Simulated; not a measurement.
**Single-point calculation of TaSi$_{2}$**

- system: TaSi$_{2}$ (P6₂22, 9 atoms in the cell)
- method: DFT, r2SCAN, plane waves, PAW, Ueff = 4 eV on Ta d, no spin polarisation

The structure derives from an entry of the Crystallography Open Database. Figures and captions count atoms from 1; the log counts them from 0 in places.

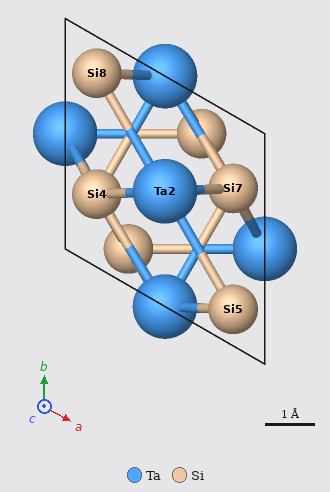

Figure 1. The input geometry (ball-and-stick view of the cell of the calculation, along the c axis; atoms are numbered from 1 in the order of the input). An atom can appear more than once, as a periodic image.

**Input**
```yaml
crystal:
  lattice:
    - [4.7256465731, 0.0, 0.0]
    - [-2.3628232865, 4.0925299817, 0.0]
    - [0.0, 0.0, 6.5048198185]
  atoms:
    - { symbol: Ta, position: [0.5, 0.0, 0.5] }
    - { symbol: Ta, position: [0.5, 0.5, 0.8333333333] }
    - { symbol: Ta, position: [0.0, 0.5, 0.1666666667] }
    - { symbol: Si, position: [0.1584368112, 0.3168736223, 0.5] }
    - { symbol: Si, position: [0.8415631888, 0.1584368112, 0.8333333333] }
    - { symbol: Si, position: [0.6831263777, 0.8415631888, 0.1666666667] }
    - { symbol: Si, position: [0.8415631888, 0.6831263777, 0.5] }
    - { symbol: Si, position: [0.1584368112, 0.8415631888, 0.8333333333] }
    - { symbol: Si, position: [0.3168736223, 0.1584368112, 0.1666666667] }
basis:
  ecutwfc: 500
kpoints:
  mp_grid: { grid: [12, 12, 6] }
hamiltonian:
  xc: r2scan
  hubbard: { sites: [{ species: Ta, l: d, u_eff: 4.0 }], double_counting: fll }
scf:
  occupations: { method: gaussian, width: 0.1 }
  n_extra_bands: 8
output:
  forces: true
  eigenvalues: true
  stress: true
```

Run on 2 threads of Intel Xeon @ 2.50GHz (Skylake/Cascade Lake), 189 GiB of memory available, shared host.

Run as:
```bash
dft run input.yaml --threads 2 --pin off --max-ram 5120MiB --backend cpu --events-out ev --progress --plain --runs-dir out
```

**What the program printed**
```
Ta: projections on atomic orbitals take those of the free atom [Kr 4d10 4f14] 5s2 5p6 5d3 6s2, of charge +0.00 (hamiltonian.pseudopotentials.projection_atoms); the dataset's partial waves leave at most 6.0e-5 of an orbital's norm unspanned inside its sphere
Si: projections on atomic orbitals take those of the free atom [Ne] 3s2 3p2, of charge +0.00 (hamiltonian.pseudopotentials.projection_atoms); the dataset's partial waves leave at most 6.1e-8 of an orbital's norm unspanned inside its sphere
scf.n_extra_bands = 8 over 32 filled bands (N_el = 63.0): the run solves 40 bands
Engine: dft, x86_64-unknown-linux-gnu
Pseudopotentials: kind: paw
Pseudopotential: Ta, paw, valence charge 13, recommended cutoff 500 eV (meta_gga), Ta.paw
Pseudopotential: Si, paw, valence charge 4, recommended cutoff 500 eV (meta_gga), Si.paw
Functional definition: r2SCAN
  parameter k0 = 0.174
  parameter k1 = 0.065
  parameter a1 = 4.9479
  exchange = r2scan_x(k0 = k0, k1 = k1, a1 = a1)
  correlation = r2scan_c
Crystal: 9 atoms, lattice volume = 125.802 Å³
Basis set: ecut = 500 eV, 3221 PW (Γ), exchange–correlation on 144×144×192 points (64 copies of the dense FFT grid, shifted against one another)
Bands: 40, of which v1, the nominal top of the filled ones, is band 32 counted from 1 (31 counted from 0)
Symmetry: 12 space group operations
Space group: P6222 (ITA 180), of the structure as read, at distance tolerance 5.0e-5 Å
k-points: 76 of 864 (time reversal used)
Non-local potential: Ta, projectors of the file, l = 0: 3, l = 1: 2, l = 2: 2, l = 3: 1
Non-local potential: Si, projectors of the file, l = 0: 2, l = 1: 2, l = 2: 2
PAW form: soft (Blöchl's): semilocal exchange-correlation on the pseudo side does not see the compensation charge
PAW frozen core: Ta, regenerated for the run's functional (the file was generated under x = pbe(κ = 0.804, μ = 0.2195149727645171), c = pbe(β = 0.06672455060314922))
PAW frozen core: Si, regenerated for the run's functional (the file was generated under x = pbe(κ = 0.804, μ = 0.2195149727645171), c = pbe(β = 0.06672455060314922))
PAW one-centre angular grid: Ta, 590 points (default); XC on 160 Gauss nodes
PAW one-centre angular grid: Si, 302 points (default); XC on 160 Gauss nodes
Initial density: superposition of atomic densities (chi_scale 0.1, normalization cell, long waves of neutral atoms under a Hubbard term (reshape's long-wave potential 0.00 eV rms, cloud 2.81 Å wide))
Initial wavefunctions: pseudopotential atomic-orbital guess
Functional: x = r2scan, c = r2scan; τ floored in thin density (d = 2e-4 eV/Å³)
iter 1 solved again at ethr=2.11e-3 eV; its pass at ethr=3.10e-3 eV (dr2=1.33e0 eV) is discarded
SCF iter   1: F=—  HF=-33654.844262 eV  |F-HF|=—  |Δ(HF+E_count)|=         —  Δρ=3.78e-2  dr2=1.33e0  dr2_τ=1.09e-1  ethr=2.11e-3  ⟨swp⟩=1.0  Hψ=18045  notcnv=0
preconditioner: auto → Kerker (q_TF=auto, 2.431 Å⁻¹)  [metal: Δε(μ)=0.019 eV  Ē_g=7.908 eV  σ=0.100 eV  W_gap=0.10  n_scr=22 (ndim 8)  ℏωp=20.7 eV  f_vac=0.000  D(μ)=2.86/eV (n_scr^D=22)]
SCF iter   2: F=—  HF=-33656.234083 eV  |F-HF|=—  |Δ(HF+E_count)|=    1.39e0  Δρ=2.50e-2  dr2=6.76e-1  dr2_τ=3.05e-2  ethr=2.11e-3  ⟨swp⟩=3.6  Hψ=5705  notcnv=0
SCF iter   3: F=—  HF=-33656.659630 eV  |F-HF|=—  |Δ(HF+E_count)|=   4.26e-1  Δρ=5.91e-3  dr2=7.63e-2  dr2_τ=8.85e-3  ethr=1.07e-3  ⟨swp⟩=2.7  Hψ=4978  notcnv=0  defer=77
SCF iter   4: F=—  HF=-33656.661393 eV  |F-HF|=—  |Δ(HF+E_count)|=   1.76e-3  Δρ=1.86e-3  dr2=3.64e-3  dr2_τ=1.72e-4  ethr=1.21e-4  ⟨swp⟩=2.0  Hψ=4784  notcnv=0  defer=81
SCF iter   5: F=—  HF=-33656.664110 eV  |F-HF|=—  |Δ(HF+E_count)|=   2.72e-3  Δρ=4.64e-4  dr2=2.44e-4  dr2_τ=6.72e-6  ethr=5.78e-6  ⟨swp⟩=2.1  Hψ=4487  notcnv=0  defer=81
SCF iter   6: F=—  HF=-33656.664374 eV  |F-HF|=—  |Δ(HF+E_count)|=   2.64e-4  Δρ=1.40e-4  dr2=2.58e-5  dr2_τ=6.34e-7  ethr=3.87e-7  ⟨swp⟩=2.0  Hψ=4953  notcnv=0  defer=81
SCF iter   7: F=—  HF=-33656.664404 eV  |F-HF|=—  |Δ(HF+E_count)|=   2.97e-5  Δρ=2.22e-5  dr2=8.14e-7  dr2_τ=2.72e-7  ethr=4.10e-8  ⟨swp⟩=2.0  Hψ=4440  notcnv=0  defer=81
SCF iter   8: F=-33656.664405 eV  HF=-33656.664405 eV  |F-HF|=6.54e-9  |Δ(HF+E_count)|=   5.36e-7  Δρ=4.47e-6  dr2=2.13e-8  dr2_τ=1.46e-9  ethr=1.59e-10  ⟨swp⟩=11.6  Hψ=15535  notcnv=0
SCF 1 converged in 8 iterations: F = -33656.664405 eV  dr2 = 2.13e-8
  greatest PAW one-centre occupation: 0.998 electrons in one spin orbital (limit 2), on the Ta atom at site 1 (counted from 0), in its partial waves of l = 0
SCF converged after 8 iterations
Free energy (F): -33656.664405 eV
Harris-Foulkes:  -33656.664405 eV  (|F-HF|=6.54e-9)
Internal energy: -33656.649890 eV  (E = F + TS)
E sigma→0 (E₀):  -33656.657147 eV
Entropy (-TS):   -0.014515 eV (-1.613 meV/atom)
Fermi energy:    15.916097 eV
--- Per-component energies (eV) ---
  E_band       = -265.612386
  E_kinetic    = 1373.954010
  E_local      = -2270.259507  (includes V_loc(G=0)·N_el)
  E_nonlocal   = 192.662688
  E_hartree    = 878.248742
  E_xc         = -937.395827
  E_vxc        = -987.773145  (∫ρ·V_xc dr)
  E_hubbard    = 14.708321  (on-site DFT+U / exact-exchange correction)
  E_vhub       = 2.704582  (the Hubbard potential's part of the band-sum identity)
  E_paw        = -28388.064878  (= ΣΔE_a)
  E_vpaw       = -380.133272  (= ΣTr[D̂ρ^β])
  E_aug_tail   = 0.000262  (compensation charges beyond the density's cutoff)
  E_vtau       = 46.731242  (kinetic-family band-sum trace: ∫τ·v_τ [+ j·A + Jᵃ·Aᵃ] dr)
  E_ewald      = -4517.776263
  E_core_change = -2.727439  (= ΣΔE_core)
  E_smearing   = -0.014515  (= −TS)
  E_closure    = -0.000000  (closes the sum)
  Σ components = -33656.664405   (vs F -33656.664405, Δ=0.00e0)
--- Forces (eV/Å), atoms counted from 1 ---
  atom   1  Ta     0.00000000     0.00000000     0.00000000
  atom   2  Ta     0.00000000    -0.00000000     0.00000000
  atom   3  Ta    -0.00000000    -0.00000000     0.00000000
  atom   4  Si    -0.00000000    -0.06558473    -0.00000000
  atom   5  Si     0.05679804    -0.03279236     0.00000000
  atom   6  Si     0.05679804     0.03279236    -0.00000000
  atom   7  Si     0.00000000     0.06558473    -0.00000000
  atom   8  Si    -0.05679804     0.03279236     0.00000000
  atom   9  Si    -0.05679804    -0.03279236     0.00000000
  max |Σ_I F_I| component: 4.86e-17 eV/Å
--- Stress (GPa, compression-positive) ---
        7.888201      -0.000000       0.000000
        0.000000       7.888201      -0.000000
       -0.000000       0.000000       6.964716
  P = ⅓ Tr σ = 7.5804 GPa (75.804 kbar)
--- Band table (eV; the first three rows and the last of 76) ---
  k-point 0: bands = ["-53.7518", "-53.7312", "-53.7312", "-19.8491", "-19.8297", "-19.8297", "-19.7463", "-19.7463", "-19.6384", "-19.6384", "-19.6335", "-19.6211", "1.3923", "5.0488", "5.0488", "8.6943", "9.5201", "9.5201", "9.6169", "9.6169", "10.7136", "11.6765", "11.6765", "12.0322", "12.9340", "12.9340", "13.1304", "13.1840", "13.1840", "13.4265", "13.4265", "14.0559", "16.9229", "19.0998", "19.0998", "19.7221", "19.7814", "19.8971", "20.2096", "20.2096"]
  k-point 1: bands = ["-53.7510", "-53.7356", "-53.7278", "-19.8606", "-19.8431", "-19.7903", "-19.7547", "-19.7469", "-19.6491", "-19.6422", "-19.6237", "-19.6221", "1.5108", "4.0725", "6.0359", "8.7937", "9.3180", "9.4288", "9.8789", "9.9645", "10.6941", "10.7929", "11.3562", "11.7300", "12.7437", "13.0991", "13.1819", "13.3764", "13.4092", "13.5068", "14.0134", "14.1690", "17.3281", "18.3565", "19.2102", "19.6347", "19.8218", "19.8397", "20.1749", "20.1968"]
  k-point 2: bands = ["-53.7486", "-53.7403", "-53.7255", "-19.8803", "-19.8263", "-19.7753", "-19.7496", "-19.7464", "-19.6668", "-19.6485", "-19.6309", "-19.6091", "1.8613", "3.1787", "6.9536", "9.0782", "9.1206", "9.5355", "9.5465", "10.2837", "10.6324", "10.6951", "10.7164", "11.1034", "12.6922", "12.9789", "13.2096", "13.3655", "13.4527", "13.6439", "13.9207", "15.7437", "17.9804", "18.5386", "18.8104", "19.2162", "19.5234", "19.7642", "19.7822", "20.1049"]
  k-point 75: bands = ["-53.7443", "-53.7348", "-53.7348", "-19.8939", "-19.8517", "-19.8517", "-19.7272", "-19.7272", "-19.6535", "-19.6293", "-19.6293", "-19.6051", "4.5813", "4.5813", "5.2556", "6.1361", "6.1361", "7.2678", "9.9854", "10.7235", "10.7235", "11.0930", "12.7611", "12.7611", "13.0345", "13.0345", "13.0664", "13.2996", "14.9337", "14.9337", "15.7744", "15.7744", "17.1486", "17.5538", "17.5538", "18.5002", "18.9693", "18.9693", "19.6159", "19.7088"]
Occupation matrices written to [file]
```

**Key numbers**

- outcome: converged
- space group (tolerance 0.01 Å): P6₂22 (180)
- electrons treated: 63
- free energy: −33656.6644 eV
- Fermi energy: 15.916 eV
- gap on the k-point mesh: none (metallic)
- pressure: 7.58 GPa
- largest force (length of the vector): 0.066 eV/Å
- wall time: 86 s (CPU time 2.8 min)
- peak memory: 1.2 GiB

Settings chosen away from the usual ones: hamiltonian.hubbard set to {"sites": [{"species": "Ta", "l": "d", "u_eff": 4.0}], "double_counting": "fll"}; scf.n_extra_bands set to 8. Spin–orbit coupling is left out, which matters for Ta. The cell is under a pressure of 7.6 GPa at this level, so it is not at its equilibrium volume.
